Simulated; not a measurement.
# V_F (0) in a 64-atom cell of KPF6 (R-3), part 2 of 2

How does the lattice of KPF6 (R-3) respond to V_F at charge 0, and which states lie at the filling edge? The model is a cell of 64 host atoms with 1 F taken out.

Plane-wave PAW DFT, PBEsol; relaxation and single points of a defect supercell.

So far: Set-up; Relaxation, PBEsol.

## (2) Relaxation, PBEsol (continued)

Level of this step: plane-wave PAW DFT, PBEsol; relaxation of all atoms of a defect supercell.

Step by step:

| step | energy less that of the first step (eV) | largest force component (eV/Å) |
| --- | --- | --- |
| 1 | 0.0000 | 3.0347 |
| 2 | -0.6282 | 2.2772 |
| 3 | -1.1467 | 0.3854 |
| 4 | -1.1794 | 0.1043 |
| 5 | -1.1818 | 0.0529 |
| 6 | -1.1826 | 0.0218 |
| 7 | -1.1829 | 0.0050 |

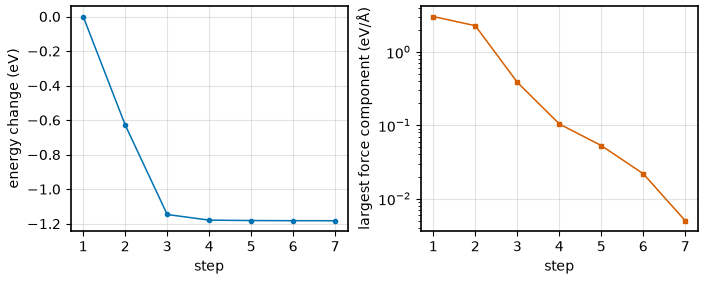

Energy and largest force along the relaxation.

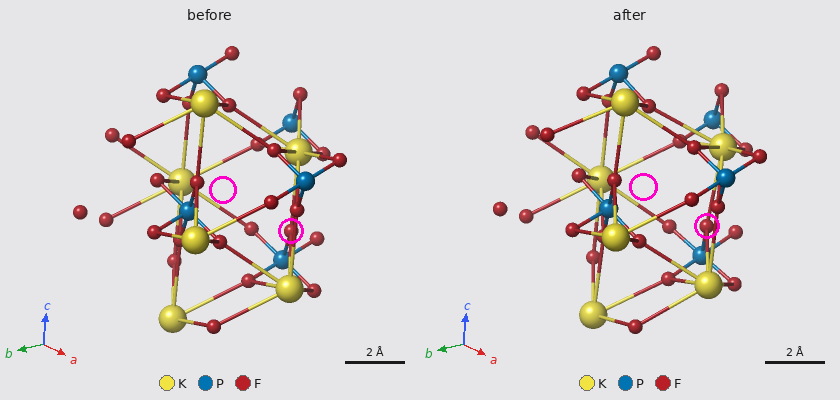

Before and after: the atoms that start within 5 Å of the centre. F45, which moves most, is ringed if it is among them. A ring with no atom in it marks the empty centre. Bonds to atoms that aren't drawn are left out.

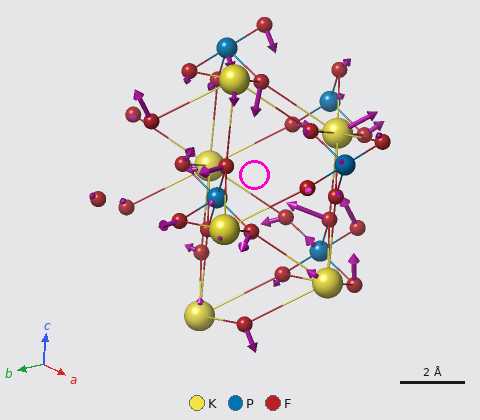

Displacements in the relaxation from the typed sites near the centre, exaggerated, the mean shift taken out; the longest in the cell stands for 0.19 Å. A ring marks the centre wherever it is empty. Bonds to atoms that aren't drawn are left out.

The atoms that moved most (Å, from the sites as typed, ahead of the random displacement, the mean shift of all atoms taken out):

| atom | dx | dy | dz | length |
| --- | --- | --- | --- | --- |
| F45 | -0.178 | -0.057 | -0.015 | 0.188 |
| F11 | -0.082 | -0.133 | -0.041 | 0.161 |
| F14 | -0.112 | 0.009 | -0.109 | 0.157 |
| K41 | 0.127 | -0.077 | 0.029 | 0.152 |
| F23 | -0.064 | 0.066 | 0.119 | 0.150 |
| F5 | -0.021 | -0.136 | -0.041 | 0.143 |
| F44 | -0.011 | 0.142 | 0.002 | 0.142 |
| F51 | 0.107 | -0.008 | 0.083 | 0.136 |

The largest force component ends at 0.0050 eV/Å, within the tolerance of 0.02 eV/Å. The energy fell by 1.18 eV, counted from the randomly displaced start.

Neighbours of the ideal centre at the end:

| atom | distance (Å) |
| --- | --- |
| P57 | 1.653 |
| F51 | 2.234 |
| F32 | 2.256 |
| F37 | 2.423 |
| F14 | 2.444 |
| F45 | 2.755 |
| F44 | 2.792 |
| K56 | 2.948 |

## (3) Single point

Defect states can disperse in a cell of this size, so the energy is taken again at a 2×2×2 shifted mesh, on the relaxed structure. This run also reports how far each state near the gap is spread, and the spin density at the nuclei.

The sampling is now a 2×2×2 shifted mesh.

The input, q0_M1.point/input.yaml:

```yaml
crystal:
  checkpoint: "../q0_M1.relax.run"
  host: checkpoint
basis:
  ecutwfc: 420
  xc_grid: 2
hamiltonian:
  xc: pbesol
kpoints:
  mp_grid: { grid: [2, 2, 2], shift: [0.5, 0.5, 0.5] }
magnetization:
  spin_polarized: true
  initial_magnetization: 1
  spin_locking: { lock_magnetization: hard }
scf:
  occupations: { method: fermi_dirac, width: 0.01 }
  max_iter: 60
output:
  forces: true
  eigenvalues: true
  charged_corrections:
    epsilon: [1.88, 1.88, 1.92]
    static_epsilon: [7.64, 7.64, 5.17]
    defect_position: [0.624498, 0.462515, 0.61342]
  eigenstates: { localisation: true }
  populations: true
  efg: {}
checkpoint:
  read: "../q0_M1.relax.run"
  write: "../q0_M1.point.run"
  compress: false
  write_wavefunctions: false
  write_every: 100000
```

Run with:

```console
> dft run input.yaml --threads 4 --pin off --max-ram 7536MiB --backend cpu --events-out ev --progress --plain --runs-dir out
```

Numbers of over 12 decimals in the logs are rounded to 6 here.

The program printed:

```text
[...]
crystal.checkpoint: the structure is that of <dir>, a `relax` run, at its step 7: its result, under pbesol at a charge of 0 e; 63 atoms read, 0 with a starting moment; crystal.structure_sha256 for this input is
[...]
Crystal: 63 atoms, lattice volume = 872.245 Å³
Basis set: ecut = 420 eV, 17013 PW (Γ), exchange–correlation on 144×144×144 points (8 copies of the dense FFT grid, shifted against one another)
Bands: 284, of which v1, the nominal top of the filled ones, is band 221 counted from 1 (220 counted from 0)
Symmetry: 1 space group operations
[...]
k-points: 4 of 8 (time reversal used)
[...]
Stability of the state it starts from, as read at its close in the collinear treatment: not read negative (Ritz values of 1 − χ₀K, real part plus size of imaginary part, from 1.0 to 1.3, by its mixing steps under no symmetry); [...]
Starting moments: Σ|m| = 1 μB on 63 of 63 sites; this step starts from the density that it was given
[...]
iter 1 solved again at ethr=3.41e-8 eV; its pass at ethr=3.10e-3 eV (dr2=1.50e-4 eV) is discarded
[...]
SCF iter   3: F=-55714.735010 eV  HF=-55714.735010 eV  |F-HF|=1.42e-8  |Δ(HF+E_count)|=   7.71e-7  Δρ=9.98e-7 (↑9.98e-7 ↓9.37e-7)  dr2=2.87e-8  dr2_m=3.61e-10  M=1.000 μB ∫|m|=1.035 μB  ethr=2.27e-11  ⟨swp⟩=10.4  Hψ=11747  notcnv=0
SCF 1 converged in 3 iterations: F = -55714.735010 eV  dr2 = 2.87e-8
[...]
SCF converged after 3 iterations
Magnetization: 1.0000 μB (221.0000 up, 220.0000 down)
Absolute magnetization: 1.0422 μB (∫|ρ↑−ρ↓|, with the PAW one-centre terms)
[...]
Per-site moments (μB) at R_I (Å): [(0.000504973, 1.163919), (3.3903547290347e-6, 0.669566), (1.2206922065809375e-5, 0.671969), [... 60 left out ...]
Free energy (F): -55714.735010 eV
[...]
Internal energy: -55714.735010 eV  (E = F + TS)
E sigma→0 (E₀):  -55714.735010 eV
Fermi energy:    5.051840 (↑ 6.175107, ↓ 3.127143) eV
[...]
--- Forces (eV/Å), atoms counted from 1 ---
  atom   1  K     -0.00045378     0.00046918    -0.00054334
  atom   2  P     -0.00122021     0.00006755     0.00074997
  [... 11 atoms left out ...]
  atom  14  F     -0.00095869     0.00158568    -0.00007137
  [... 17 atoms left out ...]
  atom  32  F      0.00141115     0.00080377    -0.00134807
  [... 4 atoms left out ...]
  atom  37  F     -0.00075773    -0.00148012    -0.00025462
  [... 3 atoms left out ...]
  atom  41  K     -0.00008154    -0.00073557    -0.00070218
  [... 2 atoms left out ...]
  atom  44  F      0.00061493    -0.00070147    -0.00023525
  atom  45  F     -0.00033073     0.00000710     0.00015211
  [... 5 atoms left out ...]
  atom  51  F      0.00097615    -0.00197190    -0.00060808
  [... 4 atoms left out ...]
  atom  56  K      0.00006725     0.00000288     0.00015996
  atom  57  P     -0.00131392     0.00188817     0.00353677
  [... 4 atoms left out ...]
  atom  62  F      0.00083285     0.00045363     0.00028598
  [... 1 atom left out ...]
  max |Σ_I F_I| component: 1.33e-5 eV/Å
--- PAW observables at the nuclei: V_zz in 10²¹ V/m², potentials from the cell's mean, atoms counted from 1 ---
  [... 26 lines on atoms farther from the defect left out ...]
  atom  14  F  V_zz =   +16.661551   η = 0.1446   by run symmetry: allowed
            electrostatic potential = -733.723992 V   contact ρ = 3110.874609 e/Å³   contact ρ_s (e/Å³): all electrons +0.801316, valence +1.007468
  [... 34 lines on atoms farther from the defect left out ...]
  atom  32  F  V_zz =   +16.603356   η = 0.1704   by run symmetry: allowed
[...]
atom  37  F  V_zz =   +16.662101   η = 0.1511   by run symmetry: allowed
[...]
atom  41  K  V_zz =    +0.436408   η = 0.4248   by run symmetry: allowed
[...]
atom  44  F  V_zz =   +18.832487   η = 0.0736   by run symmetry: allowed
[...]
atom  45  F  V_zz =   +18.802842   η = 0.0750   by run symmetry: allowed
[...]
atom  51  F  V_zz =   +16.608427   η = 0.1644   by run symmetry: allowed
[...]
atom  56  K  V_zz =    +0.626471   η = 0.3169   by run symmetry: allowed
[...]
atom  57  P  V_zz =    -5.512930   η = 0.0195   by run symmetry: allowed
[...]
atom  62  F  V_zz =   +18.875689   η = 0.0924   by run symmetry: allowed
[...]
--- Band table (eV; the first three rows and the last of 8) ---
[...]
[... further k-points left out ...]
--- Löwdin populations: 63 sites ---
  site symbol       q [e]    m [muB]
     0      K      8.1850     0.0098
     1      P      2.6014     0.0001
  [... 11 atoms left out ...]
    13      F      7.4645     0.0727
  [... 17 atoms left out ...]
    31      F      7.4620     0.0750
  [... 4 atoms left out ...]
    36      F      7.4642     0.0730
  [... 3 atoms left out ...]
    40      K      8.1770     0.0060
  [... 2 atoms left out ...]
    43      F      7.4611     0.0006
    44      F      7.4616     0.0006
  [... 5 atoms left out ...]
    50      F      7.4623     0.0751
  [... 4 atoms left out ...]
    55      K      8.1858     0.0118
    56      P      3.0784     0.6069
  [... 4 atoms left out ...]
    61      F      7.4580     0.0002
  [... 1 atom left out ...]
  spilling = 0.008535 (of n_electrons = 441.000000)
```

Wall time 2.9 min (4 threads of Arm Neoverse V1, shared host); peak memory 4.8 GiB; 11 min of CPU time.

Under PBEsol at a 2×2×2 shifted mesh the largest force component on this structure is 0.00 eV/Å.

States next to the filling edge at the first k-point, on the run's own zero (eigenstates.tsv). The participation number counts the atoms that a state is spread over, of 63; bands count from 0.

| spin | band | energy (eV) | occupation | participation | largest share on | share |
| --- | --- | --- | --- | --- | --- | --- |
| down | 214 | 0.110 | 1.00 | 28.4 | F31 | 0.06 |
| down | 215 | 0.149 | 1.00 | 21.0 | F12 | 0.09 |
| down | 216 | 0.205 | 1.00 | 27.8 | F13 | 0.05 |
| down | 217 | 0.210 | 1.00 | 26.9 | F59 | 0.06 |
| down | 218 | 0.270 | 1.00 | 12.6 | F32 | 0.14 |
| down | 219 | 0.352 | 1.00 | 26.2 | F51 | 0.08 |
| down | 220 | 5.913 | 0.00 | 3.8 | P57 | 0.46 |
| down | 221 | 8.329 | 0.00 | 57.6 | P18 | 0.03 |
| down | 222 | 8.852 | 0.00 | 37.5 | P42 | 0.07 |
| down | 223 | 8.913 | 0.00 | 37.4 | P49 | 0.05 |
| down | 224 | 9.126 | 0.00 | 23.5 | P2 | 0.13 |
| up | 215 | 0.134 | 1.00 | 22.4 | F40 | 0.07 |
| up | 216 | 0.203 | 1.00 | 27.9 | F13 | 0.06 |
| up | 217 | 0.208 | 1.00 | 29.8 | F59 | 0.05 |
| up | 218 | 0.218 | 1.00 | 16.3 | F32 | 0.12 |
| up | 219 | 0.334 | 1.00 | 44.9 | F13 | 0.03 |
| up | 220 | 4.194 | 1.00 | 3.5 | P57 | 0.48 |
| up | 221 | 8.305 | 0.00 | 58.2 | P18 | 0.03 |
| up | 222 | 8.835 | 0.00 | 38.0 | P42 | 0.07 |
| up | 223 | 8.907 | 0.00 | 37.6 | P49 | 0.05 |
| up | 224 | 9.103 | 0.00 | 24.5 | P2 | 0.13 |
| up | 225 | 9.402 | 0.00 | 27.1 | P18 | 0.10 |

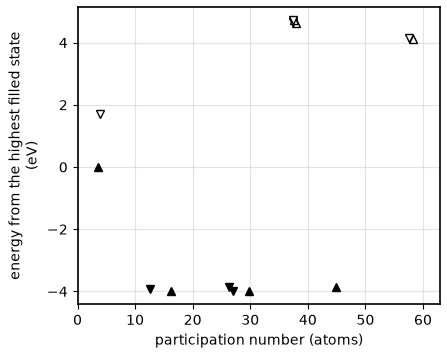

States next to the filling edge at the first k-point: energy against spread. Filled marks are occupied, open marks empty; triangles up and down are the spins.

Under PBEsol at the first k-point of a 2×2×2 shifted mesh, the highest filled state is spin up, spread over 4 of 63 atoms, and the lowest empty one, 1.72 eV above it, is spin down, spread over 4 of 63 atoms.

Löwdin populations of the atoms near the centre, and their excess over far atoms of the same element, which can also hold differences between inequivalent host sites (the log counts sites from 0):

| atom | distance from the centre (Å) | electrons | excess |
| --- | --- | --- | --- |
| P57 | 1.65 | 3.078 | 0.477 |
| F51 | 2.23 | 7.462 | 0.005 |
| F32 | 2.26 | 7.462 | 0.005 |
| F37 | 2.42 | 7.464 | 0.007 |
| F14 | 2.44 | 7.465 | 0.008 |
| F45 | 2.75 | 7.462 | 0.005 |
| F44 | 2.79 | 7.461 | 0.004 |
| K56 | 2.95 | 8.186 | 0.006 |

The largest moments in the atoms' spheres: P57 0.14, F51 0.08, F32 0.08, F37 0.08, F14 0.08, F23 0.00 μB.

Isotropic hyperfine couplings from the contact spin densities (Fermi contact term with core polarisation, no dipolar part), the largest:

| atom | isotope | distance from the centre (Å) | contact spin density (e/Å³) | A (MHz) |
| --- | --- | --- | --- | --- |
| P57 | 31P | 1.65 | 14.7 | 3945.2 |
| F32 | 19F | 2.26 | 0.832 | 518.6 |
| F51 | 19F | 2.23 | 0.829 | 516.9 |
| F14 | 19F | 2.44 | 0.801 | 499.6 |
| F37 | 19F | 2.42 | 0.797 | 497.0 |
| F23 | 19F | 3.26 | 0.0482 | 30.1 |
| F44 | 19F | 2.79 | 0.0218 | 13.6 |
| F45 | 19F | 2.75 | 0.0196 | 12.2 |
| F30 | 19F | 5.00 | 0.00785 | 4.9 |
| F52 | 19F | 5.09 | 0.00783 | 4.9 |

From the caveats of place-levels on the PBEsol run of this state at a 2×2×2 shifted mesh, each cut to its opening words:

- charge 0 (1 μB): flagged: stability check not made

## (4) Outcome

| Quantity | Value |
| --- | --- |
| charge | 0 |
| total moment | 1.00 μB, locked in the input |
| energy gained in the first finished relaxation of this state as set up | 1.18 eV, from the randomly displaced start |
| largest displacement from the ideal sites | 0.19 Å |
| atoms nearest to the centre | P 1.65, F 2.23, F 2.26, F 2.42, F 2.44, F 2.75, F 2.79 Å |
| highest filled state at the first k-point | spin up, spread over 4 of 63 atoms |
| lowest empty state at the first k-point | 1.72 eV above it, spin down, spread over 4 of 63 atoms |
| largest contact hyperfine coupling | 3945 MHz (31P, P57) |

**Reading.** At charge 0 the cell relaxes by 1.18 eV from its start (a figure that depends in part on that start) in its first finished relaxation; after the last one (PBEsol) atoms stand up to 0.19 Å from the ideal sites; at the first k-point the highest filled state is spread over 4 of 63 atoms and the lowest empty one lies 1.72 eV above it. place-levels (PBEsol) holds charge 0 at 1 μB, and puts (+1/0) at 4.27 eV and (0/−1) at 4.88 eV above the valence top, with a gap of 7.25 eV. The energy fell by 1.183 eV from the randomly displaced start; against the sites as typed, F45 ends farthest off, by 0.19 Å, once the mean shift is taken out. Limits: PBEsol makes the gap too small and tends to spread out bound carriers.

[Logs are printed without paths, hosts, clocks, repeated set-up lines and the standing remarks that a program may print on its own settings, such as how far it seeks lower states.]

[Hosts, paths, dates, database ids (printed as entryN), source tags and the programs' standing remarks are cut or masked in the printed files.]

[A defect's name tells the site on which it was built; relaxed atoms can leave that site.]

[For some hosts the program warned that the k-mesh of the response run may be too coarse for force constants and the static dielectric constant; such warnings are not shown here.]
